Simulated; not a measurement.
# C₂H₈Sn: one molecule under many settings, part 2 of 2

Gaussian basis; the settings change from run to run. The steps go on from the part before.

## (6) PBE-QIDH/def2-SVP

in.yaml reads:

```yaml
crystal:
  periodic: [false, false, false]
  atoms:
    - {symbol: C, position_ang: [-1.069783, 1.024463, -0.248936]}
    - {symbol: C, position_ang: [-0.569471, -0.405192, -0.394084]}
    - {symbol: Sn, position_ang: [1.369053, -0.715758, 0.483289]}
    - {symbol: H, position_ang: [-1.157422, 1.317680, 0.800556]}
    - {symbol: H, position_ang: [-0.397160, 1.739176, -0.730446]}
    - {symbol: H, position_ang: [-2.056849, 1.150118, -0.704498]}
    - {symbol: H, position_ang: [-1.255844, -1.111620, 0.079180]}
    - {symbol: H, position_ang: [-0.498184, -0.691609, -1.446231]}
    - {symbol: H, position_ang: [1.311151, -0.345802, 2.153066]}
    - {symbol: H, position_ang: [2.510788, 0.318135, -0.262284]}
    - {symbol: H, position_ang: [1.879117, -2.336593, 0.291090]}
basis:
  gaussian: {orbitals: def2-SVP}
hamiltonian: {xc: {name: PBE-QIDH}}
```

Command:

```console
$ dft run in.yaml --threads 4 --pin off --events-out ev --progress --plain --max-ram 10444MiB
```

Log, shortened:

```text
Functional definition: PBE-QIDH
  name "PBE-QIDH"
  cite "Brémond, Sancho-García, Pérez-Jiménez & Adamo, J. Chem. Phys. 141, 031101 (2014) doi:10.1063/1.4890314"
  cite "Perdew, Burke & Ernzerhof, Phys. Rev. Lett. 77, 3865 (1996) doi:10.1103/PhysRevLett.77.3865"
[...]
1046 factors; integrals over basis functions are off by at most 1.5e-3 eV
[...]
mean field -8018.24783004 eV, -294.6651727904 hartree, gradient 8.8e-6 eV, S^2 0.000000; 0 other end points of the search recorded, 0 dependent functions left out
6 core orbitals not correlated: weight in the atoms' cores, before any rotation towards them, 1.000 or more for the frozen orbitals, at most 0.000 for the correlated occupied ones
reference -8018.24784319 eV, -294.6651732735 hartree; 15, 15 occupied and 73, 73 virtual orbitals, 1046 factors
second order -12.91128983 eV of doubles, -0.00000000 eV of singles
Total energy: -8022.55160646 eV, -294.8233336568 hartree
```

Run time: 1.3 s. Hardware: 4 threads of Arm Neoverse V1, shared host.

## (7) PBE0-DH/STO-3G

This run has charge -1, multiplicity 2, coordinates scaled by 1.25, finite nuclei.

in.yaml reads:

```yaml
crystal:
  periodic: [false, false, false]
  atoms:
    - {symbol: C, position_ang: [-1.337228, 1.280579, -0.311170]}
    - {symbol: C, position_ang: [-0.711838, -0.506490, -0.492605]}
    - {symbol: Sn, position_ang: [1.711317, -0.894698, 0.604111]}
    - {symbol: H, position_ang: [-1.446777, 1.647100, 1.000695]}
    - {symbol: H, position_ang: [-0.496450, 2.173970, -0.913058]}
    - {symbol: H, position_ang: [-2.571061, 1.437647, -0.880623]}
    - {symbol: H, position_ang: [-1.569805, -1.389526, 0.098975]}
    - {symbol: H, position_ang: [-0.622730, -0.864511, -1.807788]}
    - {symbol: H, position_ang: [1.638939, -0.432252, 2.691332]}
    - {symbol: H, position_ang: [3.138485, 0.397669, -0.327855]}
    - {symbol: H, position_ang: [2.348896, -2.920741, 0.363862]}
basis:
  gaussian: {orbitals: STO-3G, nuclear_model: gaussian}
total_charge: -1
magnetization: {spin_polarized: true, initial_magnetization: 1}
hamiltonian: {xc: {name: PBE0-DH}}
output: {forces: true}
```

Same command.

Log, shortened:

```text
Functional definition: PBE0-DH
  name "PBE0-DH"
  cite "Brémond & Adamo, J. Chem. Phys. 135, 024106 (2011) doi:10.1063/1.3604569"
  cite "Perdew, Burke & Ernzerhof, Phys. Rev. Lett. 77, 3865 (1996) doi:10.1103/PhysRevLett.77.3865"
[...]
600 factors; integrals over basis functions are off by at most 3.6e-5 eV
[...]
mean field -164474.28256396 eV, -6044.3183995525 hartree, gradient 6.7e-6 eV, S^2 0.802883; 0 other end points of the search recorded, 0 dependent functions left out
20 core orbitals not correlated: weight in the atoms' cores, before any rotation towards them, 1.000 or more for the frozen orbitals, at most 0.000 for the correlated occupied ones
reference -164474.28257680 eV, -6044.3184000246 hartree; 16, 15 occupied and 9, 10 virtual orbitals, 600 factors
second order -8.04681181 eV of doubles, -0.00000000 eV of singles
[...]
Atom 1 at    -0.711838    -0.506490    -0.492605 Å, force    -2.012960    -0.255593    -1.070128 eV/Å
Atom 2 at     1.711317    -0.894698     0.604111 Å, force     0.751721     0.002215     0.374035 eV/Å
Atom 3 at    -1.446777     1.647100     1.000695 Å, force     0.469342    -1.584087    -5.680749 eV/Å
Atom 4 at    -0.496450     2.173970    -0.913058 Å, force    -3.644541    -3.864898     2.603830 eV/Å
Atom 5 at    -2.571061     1.437647    -0.880623 Å, force     5.049017    -0.320252     2.419063 eV/Å
Atom 6 at    -1.569805    -1.389526     0.098975 Å, force     2.766389     3.788881    -2.624876 eV/Å
Atom 7 at    -0.622730    -0.864511    -1.807788 Å, force    -1.020937     1.689380     5.000223 eV/Å
Atom 8 at     1.638939    -0.432252     2.691332 Å, force     0.606757    -0.721598    -2.989101 eV/Å
Atom 9 at     3.138485     0.397669    -0.327855 Å, force    -1.716025    -2.007048     1.687906 eV/Å
Atom 10 at     2.348896    -2.920741     0.363862 Å, force    -0.331769     2.708254     0.579723 eV/Å
Dipole moment:     0.185594     0.012339     0.095594 e Å
```

Run time: 2.7 s. Hardware: 4 threads of Arm Neoverse V1, shared host.

Largest force 5.916 eV/Å, ⟨S²⟩ 0.803.

## (8) r2SCAN0/def2-TZVPP

This run has atoms shaken by 0.03 Å, D3(BJ) with three-body dispersion.

in.yaml reads:

```yaml
crystal:
  periodic: [false, false, false]
  atoms:
    - {symbol: C, position_ang: [-1.053576, 1.013376, -0.247049]}
    - {symbol: C, position_ang: [-0.608505, -0.367768, -0.430177]}
    - {symbol: Sn, position_ang: [1.367343, -0.712759, 0.482956]}
    - {symbol: H, position_ang: [-1.134002, 1.390516, 0.808725]}
    - {symbol: H, position_ang: [-0.436370, 1.741205, -0.709789]}
    - {symbol: H, position_ang: [-2.014401, 1.183915, -0.702744]}
    - {symbol: H, position_ang: [-1.273257, -1.077750, 0.062268]}
    - {symbol: H, position_ang: [-0.488960, -0.713875, -1.478270]}
    - {symbol: H, position_ang: [1.314918, -0.332526, 2.215275]}
    - {symbol: H, position_ang: [2.506104, 0.318319, -0.277905]}
    - {symbol: H, position_ang: [1.858481, -2.372289, 0.320323]}
basis:
  gaussian: {orbitals: def2-TZVPP}
hamiltonian: {xc: {name: r2SCAN0}, dispersion: d3bjatm}
```

The command is unchanged.

Log, shortened:

```text
Functional definition: r2SCAN0
  name "r2SCAN0"
  cite "Bursch, Neugebauer, Ehlert & Grimme, J. Chem. Phys. 156, 134105 (2022) doi:10.1063/5.0086040"
  cite "Furness, Kaplan, Ning, Perdew & Sun, J. Phys. Chem. Lett. 11, 8208 (2020) doi:10.1021/acs.jpclett.0c02405"
  cite "Furness, Kaplan, Ning, Perdew & Sun, J. Phys. Chem. Lett. 11, 9248 (2020) doi:10.1021/acs.jpclett.0c03077"
  parent r2scan
[...]
1293 factors; their error is unknown
[...]
mean field -8035.84390611 eV, -295.3118166590 hartree, gradient 5.6e-5 eV, S^2 0.000000; 0 other end points of the search recorded, 0 dependent functions left out
reference -8035.84391910 eV, -295.3118171362 hartree; 21, 21 occupied and 203, 203 virtual orbitals, 1293 factors
Total energy: -8035.90843247 eV, -295.3141879588 hartree
```

It took 3.4 s on 4 threads of Arm Neoverse V1, shared host; peak memory 0.41 GiB.

## (9) SVWN5/def2-TZVPD

Set apart from the defaults: multiplicity 3, coordinates scaled by 0.92.

in.yaml reads:

```yaml
crystal:
  periodic: [false, false, false]
  atoms:
    - {symbol: C, position_ang: [-0.984200, 0.942506, -0.229021]}
    - {symbol: C, position_ang: [-0.523913, -0.372776, -0.362557]}
    - {symbol: Sn, position_ang: [1.259529, -0.658498, 0.444626]}
    - {symbol: H, position_ang: [-1.064828, 1.212266, 0.736512]}
    - {symbol: H, position_ang: [-0.365387, 1.600042, -0.672010]}
    - {symbol: H, position_ang: [-1.892301, 1.058108, -0.648138]}
    - {symbol: H, position_ang: [-1.155377, -1.022691, 0.072846]}
    - {symbol: H, position_ang: [-0.458329, -0.636280, -1.330532]}
    - {symbol: H, position_ang: [1.206259, -0.318138, 1.980821]}
    - {symbol: H, position_ang: [2.309925, 0.292684, -0.241302]}
    - {symbol: H, position_ang: [1.728788, -2.149665, 0.267802]}
basis:
  gaussian: {orbitals: def2-TZVPD}
magnetization: {spin_polarized: true, initial_magnetization: 2}
hamiltonian: {xc: {name: SVWN5}}
```

Launched as before.

Log, shortened:

```text
Functional definition: SVWN5
  name "SVWN5"
  cite "Dirac, Proc. Camb. Phil. Soc. 26, 376 (1930) doi:10.1017/S0305004100016108"
  cite "Slater, Phys. Rev. 81, 385 (1951) doi:10.1103/PhysRev.81.385"
  cite "Vosko, Wilk & Nusair, Can. J. Phys. 58, 1200 (1980) doi:10.1139/p80-159"
[...]
1160 factors; their error is unknown
[...]
mean field -7997.36803365 eV, -293.8978544259 hartree, gradient 1.0e-5 eV, S^2 2.001122; 10 other end points of the search recorded, 0 dependent functions left out
reference -7997.36808865 eV, -293.8978564472 hartree; 22, 20 occupied and 180, 182 virtual orbitals, 1160 factors
Total energy: -7997.36808865 eV, -293.8978564472 hartree
```

It took 7.5 s on 4 threads of Arm Neoverse V1, shared host; peak memory 0.6 GiB.

⟨S²⟩ 2.001.

## (10) B2GP-PLYP/def2-mTZVP

This run has multiplicity 3, atoms shaken by 0.08 Å.

in.yaml reads:

```yaml
crystal:
  periodic: [false, false, false]
  atoms:
    - {symbol: C, position_ang: [-1.106919, 1.031968, -0.204286]}
    - {symbol: C, position_ang: [-0.513153, -0.406137, -0.317149]}
    - {symbol: Sn, position_ang: [1.389941, -0.756470, 0.661024]}
    - {symbol: H, position_ang: [-1.158499, 1.362277, 0.667599]}
    - {symbol: H, position_ang: [-0.497342, 1.624749, -0.679087]}
    - {symbol: H, position_ang: [-2.180931, 1.150789, -0.714227]}
    - {symbol: H, position_ang: [-1.233741, -1.037847, -0.023616]}
    - {symbol: H, position_ang: [-0.465998, -0.832929, -1.519639]}
    - {symbol: H, position_ang: [1.336693, -0.227768, 2.036449]}
    - {symbol: H, position_ang: [2.561120, 0.463978, -0.354744]}
    - {symbol: H, position_ang: [1.737413, -2.315878, 0.207755]}
basis:
  gaussian: {orbitals: def2-mTZVP}
magnetization: {spin_polarized: true, initial_magnetization: 2}
hamiltonian: {xc: {name: B2GP-PLYP}}
```

The command is unchanged.

Log, shortened:

```text
Functional definition: B2GP-PLYP
  name "B2GP-PLYP"
  cite "Karton, Tarnopolsky, Lamère, Schatz & Martin, J. Phys. Chem. A 112, 12868 (2008) doi:10.1021/jp801805p"
  cite "Becke, Phys. Rev. A 38, 3098 (1988) doi:10.1103/PhysRevA.38.3098"
  cite "Lee, Yang & Parr, Phys. Rev. B 37, 785 (1988) doi:10.1103/PhysRevB.37.785"
[...]
1074 factors; integrals over basis functions are off by at most 1.0e-3 eV
[...]
mean field -8009.67985475 eV, -294.3503055062 hartree, gradient 2.8e-6 eV, S^2 2.003119; 2 other end points of the search recorded, 0 dependent functions left out
6 core orbitals not correlated: weight in the atoms' cores, before any rotation towards them, 1.000 or more for the frozen orbitals, at most 0.000 for the correlated occupied ones
reference -8009.68000692 eV, -294.3503110982 hartree; 16, 14 occupied and 76, 78 virtual orbitals, 1074 factors
second order -13.10946660 eV of doubles, -0.00000000 eV of singles
Total energy: -8014.39941489 eV, -294.5237461423 hartree
```

Wall time 6 s (4 threads of Arm Neoverse V1, shared host); peak memory 0.38 GiB.

⟨S²⟩ 2.003.

## (11) All runs side by side

| level | charge | multiplicity | geometry | functions | energy (eV) | time |
| --- | --- | --- | --- | --- | --- | --- |
| wB97M-V/def2-SVP | 0 | 1 | relaxed | 94 | -8030.244 | 7 s |
| PBEsol/def2-TZVP | 0 | 1 | scaled | 160 | -8008.351 | 1.4 s |
| PBE/def2-mTZVPP | 0 | 3 | relaxed | 114 | -8026.525 | 3.6 s |
| B3LYP/def2-mTZVPP | 0 | 1 | shaken | 114 | -8035.801 | 1.7 s |
| PBE-QIDH/def2-SVP | 0 | 1 | relaxed | 94 | -8022.552 | 1.3 s |
| PBE0-DH/STO-3G | -1 | 2 | scaled | 45 | -164475.288 | 2.7 s |
| r2SCAN0/def2-TZVPP | 0 | 1 | shaken | 224 | -8035.908 | 3.4 s |
| SVWN5/def2-TZVPD | 0 | 3 | scaled | 202 | -7997.368 | 7.5 s |
| B2GP-PLYP/def2-mTZVP | 0 | 3 | shaken | 98 | -8014.399 | 6 s |

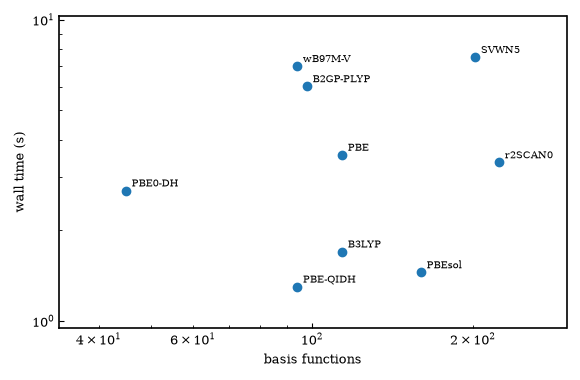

Wall time against the number of basis functions (shared host).

## (12) What came out

The summary covers parts 1 to 2.

| quantity | value |
| --- | --- |
| runs | 9 |
| quickest | PBE-QIDH/def2-SVP, 1.3 s |
| slowest | SVWN5/def2-TZVPD, 7.5 s |
| spread of total energies, same state and geometry | 7.7 eV |

**Reading.** SVWN5/def2-TZVPD took 6 times as long as PBE-QIDH/def2-SVP. The jobs differ in tasks and options as well as level. Total energies at one charge and spin differ by 8 eV between levels, so only differences within one level mean anything. At the PBE0-D4/def2-TZVP geometry and in the same state, the sound runs without point charges leave forces up to 0.27 eV/Å (wB97M-V/def2-SVP), against 16.0 eV/Å where the atoms were moved.
